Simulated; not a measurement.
# Ir: a two-dimensional strain map, part 2 of 2

Aim: for Ir, strain the cell in the xy plane and along z independently.

DFT PBE, scalar-relativistic, plane waves, PAW. Earlier steps stand in the parts before.

## (16) Point p = -0.040, q = 0.080

input.yaml

```yaml
crystal:
  lattice:
    - [0.0, 1.842912, 2.073276]
    - [1.842912, 0.0, 2.073276]
    - [1.842912, 1.842912, 0.0]
  atoms:
    - { symbol: Ir, position: [0.0, 0.0, 0.0] }
basis:
  ecutwfc: 420
kpoints:
  mp_grid: { grid: [22, 22, 22] }
hamiltonian:
  xc: pbe
scf:
  occupations: { method: gaussian, width: 0.15 }
output:
  forces: true
  stress: true
  eigenvalues: true
  write_density: true
  write_potential: true
  elf: true
  volumetric_format: npy
```

The run is started by

```console
> dft run input.yaml --threads 1 --pin off --max-ram 2560MiB --backend cpu --events-out ev --progress --plain --runs-dir out
```

What it wrote (excerpt; [...] marks lines left out):

```text
[...]
SCF converged after 6 iterations
Free energy (F): -11935.139814 eV
[...]
E sigma→0 (E₀):  -11935.134315 eV
Entropy (-TS):   -0.010997 eV (-10.997 meV/atom)
Fermi energy:    25.936831 eV
[...]
--- Forces (eV/Å), atoms counted from 1 ---
  atom   1  Ir     0.00000000     0.00000000    -0.00000000
[...]
--- Stress (GPa, compression-positive) ---
       29.710189       0.000000      -0.000000
        0.000000      29.710189      -0.000000
       -0.000000      -0.000000     -15.734476
  P = ⅓ Tr σ = 14.5620 GPa (145.620 kbar)
--- Band table (eV; the first three rows and the last of 834) ---
  k-point 0: bands = ["-66.8849", "-23.4342", "-23.3246", "-23.3246", "14.8096", "21.0363", "22.7139", "22.7139", "23.5955", "25.7874", "39.8002", "42.8946", "46.3509"]
[...]
```

It took 15 s on 1 thread of Intel Xeon Platinum 8259CL at 2.50GHz (Skylake/Cascade Lake), shared host; peak memory 0.47 GiB.

The maps below are laid out on this run's own conventional cell (a, b, c = 2.606, 2.606, 4.147 Å).

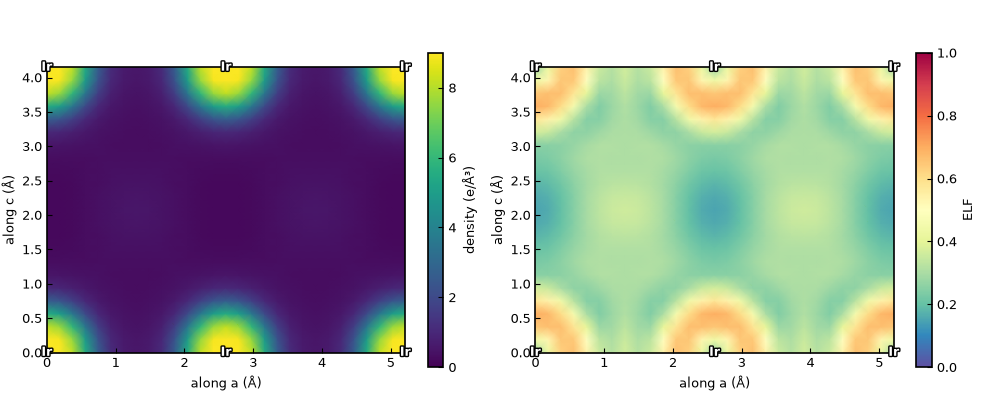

Density (left) and ELF (right) in a lattice plane of the grid's cell (edges 2.61 and 4.15 Å, at 0.000 of the third edge), which holds Ir. Only atoms in the plane are labelled. Both are smooth fields of the valence electrons: close to the nuclei they are not physical.

## (17) p = 0.000, q = -0.040

input.yaml

```yaml
crystal:
  lattice:
    - [0.0, 1.9197, 1.842912]
    - [1.9197, 0.0, 1.842912]
    - [1.9197, 1.9197, 0.0]
  atoms:
    - { symbol: Ir, position: [0.0, 0.0, 0.0] }
basis:
  ecutwfc: 420
kpoints:
  mp_grid: { grid: [22, 22, 22] }
hamiltonian:
  xc: pbe
scf:
  occupations: { method: gaussian, width: 0.15 }
output:
  forces: true
  stress: true
  eigenvalues: true
```

The run is started by

```console
> dft run input.yaml --threads 1 --pin off --max-ram 2560MiB --backend cpu --events-out ev --progress --plain --runs-dir out
```

What it wrote (excerpt; [...] marks lines left out):

```text
[...]
SCF converged after 6 iterations
Free energy (F): -11935.220556 eV
[...]
E sigma→0 (E₀):  -11935.214935 eV
Entropy (-TS):   -0.011242 eV (-11.242 meV/atom)
Fermi energy:    27.140251 eV
[...]
--- Forces (eV/Å), atoms counted from 1 ---
  atom   1  Ir     0.00000000     0.00000000    -0.00000000
[...]
--- Stress (GPa, compression-positive) ---
       21.718024       0.000000      -0.000000
        0.000000      21.718024      -0.000000
       -0.000000      -0.000000      38.368299
  P = ⅓ Tr σ = 27.2681 GPa (272.681 kbar)
--- Band table (eV; the first three rows and the last of 834) ---
  k-point 0: bands = ["-65.8222", "-22.2749", "-22.2749", "-22.2376", "15.6106", "22.8655", "22.8655", "23.4098", "25.5289", "26.2559", "40.6746", "45.9295", "45.9295"]
[...]
```

Run time: 11 s. Hardware: 1 thread of Intel Xeon Platinum 8259CL at 2.50GHz (Skylake/Cascade Lake), shared host; peak memory 0.47 GiB.

## (18) Point p = 0.000, q = 0.040

Edit input.yaml of step 17 so:

```diff
@@ -2,4 +2,4 @@
   lattice:
-    - [0.0, 1.9197, 1.842912]
-    - [1.9197, 0.0, 1.842912]
+    - [0.0, 1.9197, 1.996488]
+    - [1.9197, 0.0, 1.996488]
     - [1.9197, 1.9197, 0.0]
```

The run is started by

```console
> dft run input.yaml --threads 1 --pin off --max-ram 2560MiB --backend cpu --events-out ev --progress --plain --runs-dir out
```

What it wrote (excerpt; [...] marks lines left out):

```text
[...]
SCF converged after 6 iterations
Free energy (F): -11935.292854 eV
[...]
E sigma→0 (E₀):  -11935.286472 eV
Entropy (-TS):   -0.012765 eV (-12.765 meV/atom)
Fermi energy:    24.546658 eV
[...]
--- Forces (eV/Å), atoms counted from 1 ---
  atom   1  Ir     0.00000000     0.00000000    -0.00000000
[...]
--- Stress (GPa, compression-positive) ---
       -0.052359       0.000000       0.000000
        0.000000      -0.052359       0.000000
        0.000000       0.000000     -13.459034
  P = ⅓ Tr σ = -4.5213 GPa (-45.213 kbar)
--- Band table (eV; the first three rows and the last of 834) ---
  k-point 0: bands = ["-68.1812", "-24.7239", "-24.6899", "-24.6899", "13.8641", "20.5896", "21.0911", "21.0911", "23.1056", "23.7637", "38.3123", "42.8313", "43.9717"]
[...]
```

Run time: 11 s. Hardware: 1 thread of Intel Xeon Platinum 8259CL at 2.50GHz (Skylake/Cascade Lake), shared host; peak memory 0.48 GiB.

## (19) At p = 0.040, q = -0.080

Edit input.yaml of step 18 so:

```diff
@@ -2,5 +2,5 @@
   lattice:
-    - [0.0, 1.9197, 1.996488]
-    - [1.9197, 0.0, 1.996488]
-    - [1.9197, 1.9197, 0.0]
+    - [0.0, 1.996488, 1.766124]
+    - [1.996488, 0.0, 1.766124]
+    - [1.996488, 1.996488, 0.0]
   atoms:
```

The run is started by

```console
> dft run input.yaml --threads 1 --pin off --max-ram 2560MiB --backend cpu --events-out ev --progress --plain --runs-dir out
```

What it wrote (excerpt; [...] marks lines left out):

```text
[...]
SCF converged after 6 iterations
Free energy (F): -11935.143056 eV
[...]
E sigma→0 (E₀):  -11935.136827 eV
Entropy (-TS):   -0.012458 eV (-12.458 meV/atom)
Fermi energy:    25.924685 eV
[...]
--- Forces (eV/Å), atoms counted from 1 ---
  atom   1  Ir     0.00000000     0.00000000     0.00000000
[...]
--- Stress (GPa, compression-positive) ---
        0.743255       0.000000       0.000000
        0.000000       0.743255      -0.000000
        0.000000      -0.000000      40.872101
  P = ⅓ Tr σ = 14.1195 GPa (141.195 kbar)
--- Band table (eV; the first three rows and the last of 834) ---
  k-point 0: bands = ["-66.8667", "-23.3820", "-23.3820", "-23.2775", "14.8122", "21.7039", "21.7039", "23.1504", "23.7128", "25.5915", "39.8436", "43.8387", "43.8387"]
[...]
```

It took 13 s on 1 thread of Intel Xeon Platinum 8259CL at 2.50GHz (Skylake/Cascade Lake), shared host; peak memory 0.48 GiB.

## (20) Point p = 0.040, q = 0.000

Edit input.yaml of step 19 so:

```diff
@@ -2,4 +2,4 @@
   lattice:
-    - [0.0, 1.996488, 1.766124]
-    - [1.996488, 0.0, 1.766124]
+    - [0.0, 1.996488, 1.9197]
+    - [1.996488, 0.0, 1.9197]
     - [1.996488, 1.996488, 0.0]
```

The run is started by

```console
> dft run input.yaml --threads 1 --pin off --max-ram 2560MiB --backend cpu --events-out ev --progress --plain --runs-dir out
```

What it wrote (excerpt; [...] marks lines left out):

```text
[...]
SCF converged after 6 iterations
Free energy (F): -11935.254736 eV
[...]
E sigma→0 (E₀):  -11935.247954 eV
Entropy (-TS):   -0.013564 eV (-13.564 meV/atom)
Fermi energy:    23.344903 eV
[...]
--- Forces (eV/Å), atoms counted from 1 ---
  atom   1  Ir    -0.00000000     0.00000000     0.00000000
[...]
--- Stress (GPa, compression-positive) ---
      -19.804486       0.000000       0.000000
        0.000000     -19.804486       0.000000
        0.000000      -0.000000      -8.341604
  P = ⅓ Tr σ = -15.9835 GPa (-159.835 kbar)
--- Band table (eV; the first three rows and the last of 834) ---
  k-point 0: bands = ["-69.2748", "-25.8376", "-25.8376", "-25.8058", "13.0657", "19.7877", "19.7877", "20.2357", "22.0018", "22.5848", "37.2044", "41.8931", "41.8931"]
[...]
```

It took 13 s on 1 thread of Intel Xeon Platinum 8259CL at 2.50GHz (Skylake/Cascade Lake), shared host; peak memory 0.49 GiB.

## (21) Point p = 0.040, q = 0.080

Edit input.yaml of step 20 so:

```diff
@@ -2,4 +2,4 @@
   lattice:
-    - [0.0, 1.996488, 1.9197]
-    - [1.996488, 0.0, 1.9197]
+    - [0.0, 1.996488, 2.073276]
+    - [1.996488, 0.0, 2.073276]
     - [1.996488, 1.996488, 0.0]
```

The run is started by

```console
> dft run input.yaml --threads 1 --pin off --max-ram 2560MiB --backend cpu --events-out ev --progress --plain --runs-dir out
```

What it wrote (excerpt; [...] marks lines left out):

```text
[...]
SCF converged after 6 iterations
Free energy (F): -11935.066067 eV
[...]
E sigma→0 (E₀):  -11935.058469 eV
Entropy (-TS):   -0.015197 eV (-15.197 meV/atom)
Fermi energy:    21.122049 eV
[...]
--- Forces (eV/Å), atoms counted from 1 ---
  atom   1  Ir     0.00000000     0.00000000    -0.00000000
[...]
--- Stress (GPa, compression-positive) ---
      -29.137877       0.000000       0.000000
        0.000000     -29.137877       0.000000
        0.000000       0.000000     -38.138406
  P = ⅓ Tr σ = -32.1381 GPa (-321.381 kbar)
--- Band table (eV; the first three rows and the last of 834) ---
  k-point 0: bands = ["-71.3003", "-27.9235", "-27.8960", "-27.8960", "11.6007", "17.8213", "18.2347", "18.2347", "19.9174", "20.4444", "35.1144", "39.1668", "40.0687"]
[...]
```

Run time: 10 s. Hardware: 1 thread of Intel Xeon Platinum 8259CL at 2.50GHz (Skylake/Cascade Lake), shared host; peak memory 0.49 GiB.

## (22) At p = 0.080, q = -0.040

Edit input.yaml of step 21 so:

```diff
@@ -2,5 +2,5 @@
   lattice:
-    - [0.0, 1.996488, 2.073276]
-    - [1.996488, 0.0, 2.073276]
-    - [1.996488, 1.996488, 0.0]
+    - [0.0, 2.073276, 1.842912]
+    - [2.073276, 0.0, 1.842912]
+    - [2.073276, 2.073276, 0.0]
   atoms:
```

The run is started by

```console
> dft run input.yaml --threads 1 --pin off --max-ram 2560MiB --backend cpu --events-out ev --progress --plain --runs-dir out
```

What it wrote (excerpt; [...] marks lines left out):

```text
Warning: RAYON_NUM_THREADS=1 ignored (pool sized by the plan → 1); use --threads N
[...]
Pseudopotentials: kind: paw
Pseudopotential: Ir, paw, valence charge 17, recommended cutoff 420 eV (normal), Ir.paw
Functional definition: PBE
[...]
Crystal: 1 atoms, lattice volume = 15.843 Å³
Basis set: ecut = 420 eV, 307 PW (Γ), exchange–correlation on 40×40×40 points (8 copies of the dense FFT grid, shifted against one another)
[...]
--- Forces (eV/Å), atoms counted from 1 ---
  atom   1  Ir    -0.00000000    -0.00000000     0.00000000
[...]
--- Stress (GPa, compression-positive) ---
      -31.575814       0.000000      -0.000000
        0.000000     -31.575814      -0.000000
       -0.000000      -0.000000      -3.462259
  P = ⅓ Tr σ = -22.2046 GPa (-222.046 kbar)
--- Band table (eV; the first three rows and the last of 834) ---
  k-point 0: bands = ["-70.1743", "-26.7842", "-26.7842", "-26.6930", "12.3942", "18.7808", "18.7808", "19.9728", "20.4780", "22.0001", "36.4565", "40.0987", "40.0987"]
[...]
```

It took 12 s on 1 thread of Intel Xeon Platinum 8259CL at 2.50GHz (Skylake/Cascade Lake), shared host; peak memory 0.48 GiB.

## (23) Point p = 0.080, q = 0.040

Edit input.yaml of step 22 so:

```diff
@@ -2,4 +2,4 @@
   lattice:
-    - [0.0, 2.073276, 1.842912]
-    - [2.073276, 0.0, 1.842912]
+    - [0.0, 2.073276, 1.996488]
+    - [2.073276, 0.0, 1.996488]
     - [2.073276, 2.073276, 0.0]
```

The run is started by

```console
> dft run input.yaml --threads 1 --pin off --max-ram 2560MiB --backend cpu --events-out ev --progress --plain --runs-dir out
```

What it wrote (excerpt; [...] marks lines left out):

```text
[...]
SCF converged after 6 iterations
Free energy (F): -11934.927324 eV
[...]
E sigma→0 (E₀):  -11934.919202 eV
Entropy (-TS):   -0.016244 eV (-16.244 meV/atom)
Fermi energy:    20.091151 eV
[...]
--- Forces (eV/Å), atoms counted from 1 ---
  atom   1  Ir     0.00000000    -0.00000000     0.00000000
[...]
--- Stress (GPa, compression-positive) ---
      -40.194440       0.000000      -0.000000
        0.000000     -40.194440      -0.000000
       -0.000000      -0.000000     -32.339546
  P = ⅓ Tr σ = -37.5761 GPa (-375.761 kbar)
--- Band table (eV; the first three rows and the last of 834) ---
  k-point 0: bands = ["-72.2380", "-28.8736", "-28.8736", "-28.8468", "10.9281", "17.1178", "17.1178", "17.4873", "18.9647", "19.4346", "34.1321", "38.2944", "38.2944"]
[...]
```

Run time: 13 s. Hardware: 1 thread of Intel Xeon Platinum 8259CL at 2.50GHz (Skylake/Cascade Lake), shared host; peak memory 0.5 GiB.

## (24) Point p = -0.040, q = -0.040

Edit input.yaml of step 23 so:

```diff
@@ -2,5 +2,5 @@
   lattice:
-    - [0.0, 2.073276, 1.996488]
-    - [2.073276, 0.0, 1.996488]
-    - [2.073276, 2.073276, 0.0]
+    - [0.0, 1.842912, 1.842912]
+    - [1.842912, 0.0, 1.842912]
+    - [1.842912, 1.842912, 0.0]
   atoms:
```

The run is started by

```console
> dft run input.yaml --threads 1 --pin off --max-ram 2560MiB --backend cpu --events-out ev --progress --plain --runs-dir out
```

What it wrote (excerpt; [...] marks lines left out):

```text
Warning: RAYON_NUM_THREADS=1 ignored (pool sized by the plan → 1); use --threads N
[...]
Pseudopotentials: kind: paw
Pseudopotential: Ir, paw, valence charge 17, recommended cutoff 420 eV (normal), Ir.paw
Functional definition: PBE
[...]
Crystal: 1 atoms, lattice volume = 12.518 Å³
Basis set: ecut = 420 eV, 259 PW (Γ), exchange–correlation on 36×36×36 points (8 copies of the dense FFT grid, shifted against one another)
[...]
--- Forces (eV/Å), atoms counted from 1 ---
  atom   1  Ir     0.00000000     0.00000000    -0.00000000
[...]
--- Stress (GPa, compression-positive) ---
       74.039830       0.000000       0.000000
        0.000000      74.039830      -0.000000
       -0.000000      -0.000000      74.039830
  P = ⅓ Tr σ = 74.0398 GPa (740.398 kbar)
--- Band table (eV; the first three rows and the last of 328) ---
  k-point 0: bands = ["-63.2381", "-19.5709", "-19.5709", "-19.5709", "17.5691", "25.3500", "25.3500", "25.3500", "28.6131", "28.6131", "43.1896", "49.4066", "49.4066"]
[...]
```

Wall time 3.8 s (1 thread of Intel Xeon Platinum 8259CL at 2.50GHz (Skylake/Cascade Lake), shared host); peak memory 0.39 GiB.

## (25) Point p = -0.040, q = 0.040

Edit input.yaml of step 24 so:

```diff
@@ -2,4 +2,4 @@
   lattice:
-    - [0.0, 1.842912, 1.842912]
-    - [1.842912, 0.0, 1.842912]
+    - [0.0, 1.842912, 1.996488]
+    - [1.842912, 0.0, 1.996488]
     - [1.842912, 1.842912, 0.0]
```

The run is started by

```console
> dft run input.yaml --threads 1 --pin off --max-ram 2560MiB --backend cpu --events-out ev --progress --plain --runs-dir out
```

What it wrote (excerpt; [...] marks lines left out):

```text
[...]
SCF converged after 6 iterations
Free energy (F): -11935.157557 eV
[...]
E sigma→0 (E₀):  -11935.152162 eV
Entropy (-TS):   -0.010792 eV (-10.792 meV/atom)
Fermi energy:    27.185745 eV
[...]
--- Forces (eV/Å), atoms counted from 1 ---
  atom   1  Ir    -0.00000000     0.00000000     0.00000000
[...]
--- Stress (GPa, compression-positive) ---
       41.026594       0.000000       0.000000
        0.000000      41.026594       0.000000
        0.000000       0.000000       6.048001
  P = ⅓ Tr σ = 29.3671 GPa (293.671 kbar)
--- Band table (eV; the first three rows and the last of 834) ---
  k-point 0: bands = ["-65.7633", "-22.2538", "-22.1740", "-22.1740", "15.6504", "22.3475", "23.5152", "23.5152", "25.1360", "26.6939", "40.8060", "44.8001", "47.3487"]
[...]
```

It took 12 s on 1 thread of Intel Xeon Platinum 8259CL at 2.50GHz (Skylake/Cascade Lake), shared host; peak memory 0.45 GiB.

## (26) p = 0.040, q = -0.040

Edit input.yaml of step 25 so:

```diff
@@ -2,5 +2,5 @@
   lattice:
-    - [0.0, 1.842912, 1.996488]
-    - [1.842912, 0.0, 1.996488]
-    - [1.842912, 1.842912, 0.0]
+    - [0.0, 1.996488, 1.842912]
+    - [1.996488, 0.0, 1.842912]
+    - [1.996488, 1.996488, 0.0]
   atoms:
```

The run is started by

```console
> dft run input.yaml --threads 1 --pin off --max-ram 2560MiB --backend cpu --events-out ev --progress --plain --runs-dir out
```

What it wrote (excerpt; [...] marks lines left out):

```text
Warning: RAYON_NUM_THREADS=1 ignored (pool sized by the plan → 1); use --threads N
[...]
Pseudopotentials: kind: paw
Pseudopotential: Ir, paw, valence charge 17, recommended cutoff 420 eV (normal), Ir.paw
Functional definition: PBE
[...]
Crystal: 1 atoms, lattice volume = 14.692 Å³
Basis set: ecut = 420 eV, 275 PW (Γ), exchange–correlation on 40×40×40 points (8 copies of the dense FFT grid, shifted against one another)
[...]
--- Forces (eV/Å), atoms counted from 1 ---
  atom   1  Ir    -0.00000000     0.00000000    -0.00000000
[...]
--- Stress (GPa, compression-positive) ---
      -11.521435       0.000000       0.000000
        0.000000     -11.521435       0.000000
        0.000000       0.000000      13.784190
  P = ⅓ Tr σ = -3.0862 GPa (-30.862 kbar)
--- Band table (eV; the first three rows and the last of 834) ---
  k-point 0: bands = ["-68.1239", "-24.6656", "-24.6656", "-24.5981", "13.8992", "20.6919", "20.6919", "21.6219", "22.8365", "24.0509", "38.4440", "42.8453", "42.8453"]
[...]
```

Wall time 12 s (1 thread of Intel Xeon Platinum 8259CL at 2.50GHz (Skylake/Cascade Lake), shared host); peak memory 0.49 GiB.

## (27) At p = 0.040, q = 0.040

Edit input.yaml of step 26 so:

```diff
@@ -2,4 +2,4 @@
   lattice:
-    - [0.0, 1.996488, 1.842912]
-    - [1.996488, 0.0, 1.842912]
+    - [0.0, 1.996488, 1.996488]
+    - [1.996488, 0.0, 1.996488]
     - [1.996488, 1.996488, 0.0]
```

The run is started by

```console
> dft run input.yaml --threads 1 --pin off --max-ram 2560MiB --backend cpu --events-out ev --progress --plain --runs-dir out
```

What it wrote (excerpt; [...] marks lines left out):

```text
Warning: RAYON_NUM_THREADS=1 ignored (pool sized by the plan → 1); use --threads N
[...]
Pseudopotentials: kind: paw
Pseudopotential: Ir, paw, valence charge 17, recommended cutoff 420 eV (normal), Ir.paw
Functional definition: PBE
[...]
Crystal: 1 atoms, lattice volume = 15.916 Å³
Basis set: ecut = 420 eV, 331 PW (Γ), exchange–correlation on 40×40×40 points (8 copies of the dense FFT grid, shifted against one another)
[...]
--- Forces (eV/Å), atoms counted from 1 ---
  atom   1  Ir    -0.00000000     0.00000000    -0.00000000
[...]
--- Stress (GPa, compression-positive) ---
      -25.414251       0.000000       0.000000
        0.000000     -25.414251       0.000000
       -0.000000      -0.000000     -25.414251
  P = ⅓ Tr σ = -25.4143 GPa (-254.143 kbar)
--- Band table (eV; the first three rows and the last of 328) ---
  k-point 0: bands = ["-70.3293", "-26.9098", "-26.9098", "-26.9098", "12.3022", "18.9742", "18.9742", "18.9742", "21.2058", "21.2058", "36.1011", "40.9704", "40.9704"]
[...]
```

It took 5.3 s on 1 thread of Intel Xeon Platinum 8259CL at 2.50GHz (Skylake/Cascade Lake), shared host; peak memory 0.4 GiB.

## (28) Results of the scan

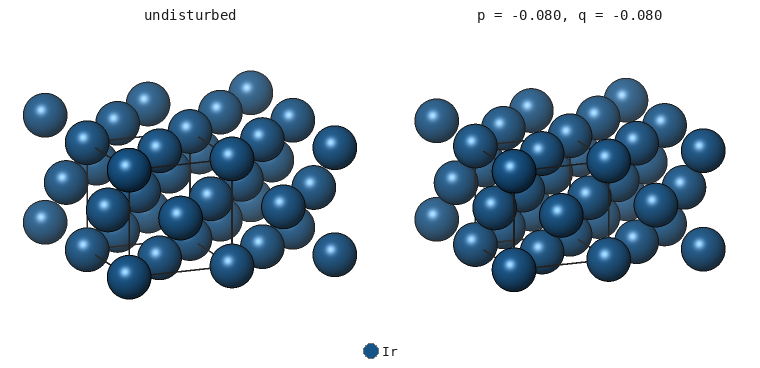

The undisturbed cell and the costliest point of the scan, at one scale, with neighbouring cells.

Energy above the undisturbed cell in meV/atom; points alike by symmetry are filled in, and a dash was not computed:

```csv
p \ q,-0.080,-0.040,0.000,0.040,0.080
-0.080,1561.0,1094.4,797.3,631.7,564.0
-0.040,703.1,386.2,210.2,144.7,162.4
0.000,280.1,81.7,0.0,9.4,88.3
0.040,159.2,56.3,47.5,113.6,236.2
0.080,242.7,218.1,266.7,374.9,528.8
```

Pressure in GPa:

```csv
p \ q,-0.080,-0.040,0.000,0.040,0.080
-0.080,189.0,144.6,109.8,82.4,61.1
-0.040,106.5,74.0,48.8,29.4,14.6
0.000,51.0,27.3,9.1,-4.5,-14.6
0.040,14.1,-3.1,-16.0,-25.4,-32.1
0.080,-9.9,-22.2,-31.2,-37.6,-41.8
```

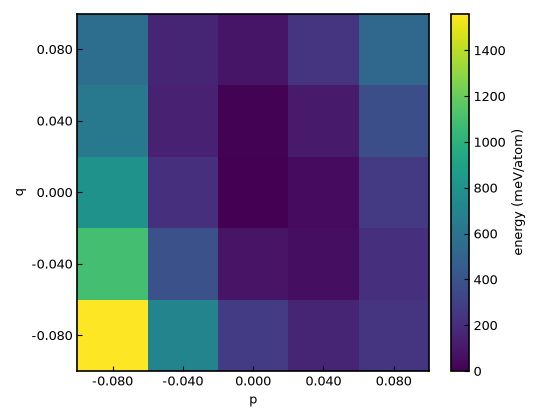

The energy map; blank cells were not computed.

## (29) Summary of results

The summary covers parts 1 to 2.

| quantity | value |
| --- | --- |
| highest point | 1561.0 meV/atom at (p, q) = (-0.080, -0.080) |
| lowest point away from the origin | 9.4 meV/atom at (0.000, 0.040) |

In words: The undisturbed cell is the lowest computed point. At |p| = |q| = 0.080, points where p and q have the same sign cost 1044.9 meV/atom on average, those of opposite sign 403.4: stretching in the plane is cheaper with a contraction along z. The runs treat Ir without spin-orbit coupling.
